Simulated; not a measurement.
# Atoms in CuTe

CuTe, orthorhombic, space group Pmmn (No. 59), a = 3.172 Å, b = 3.958 Å and c = 7.016 Å. The picture shows the structure after relaxing cell and atoms with PBEsol.

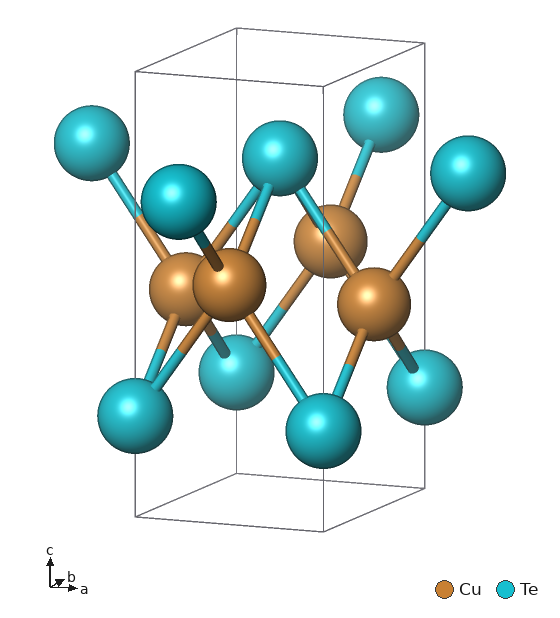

The frame is the conventional cell. Atoms beyond the cell are drawn where they complete the neighbours of those inside.

Around each Cu lie four Te, 2.58–2.70 Å away. Each Te is bound to four Cu. The bonds drawn link the atoms into layers; none run from one layer to the next.

With 2 formula units in a cell of 88.1 Å³ the density is 7.21 g/cm³.

Cost of the run (cell relaxation, PBEsol, CuTe, 4 atoms, k-mesh 12×8×6, cutoff 420 eV): 32 s of wall time on 4 threads of Intel Xeon 6975P-C (Granite Rapids), shared host.
